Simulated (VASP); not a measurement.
# Density of states of Ni by spin

Nickel (Ni), cubic, space group Fm3̄m (No. 225), a = 3.419 Å. Calculated in VASP with the LDA functional (16 × 16 × 16 k-points). The cell was relaxed with LDA. Zero is the Fermi level. The minority spin is drawn to the left.

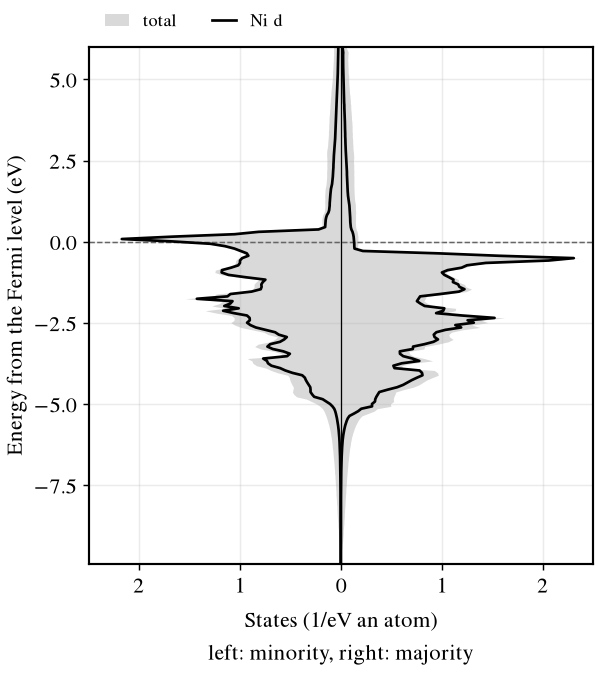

The two spins differ by 0.56 electrons an atom: a spin moment of 0.56 μB. At the Fermi level the majority spin has 0.17 and the minority spin 1.7 states per eV and atom, 9.8 times as many in the minority spin. Centres of the Ni d states: −2.0 eV for the majority spin and −1.5 eV for the minority spin, so exchange splits them by 0.5 eV. Of the few simple magnetic orders tried, parallel moments have the lowest energy. The curves by orbital count only what lies inside spheres round the atoms.

The run (VASP, SCF and DOS, LDA, spin-polarised, Ni, 1 atom, k-mesh 16×16×16, cutoff 400 eV) took 5.6 s on 4 MPI ranks of Intel Xeon 6975P-C (Granite Rapids), shared host.
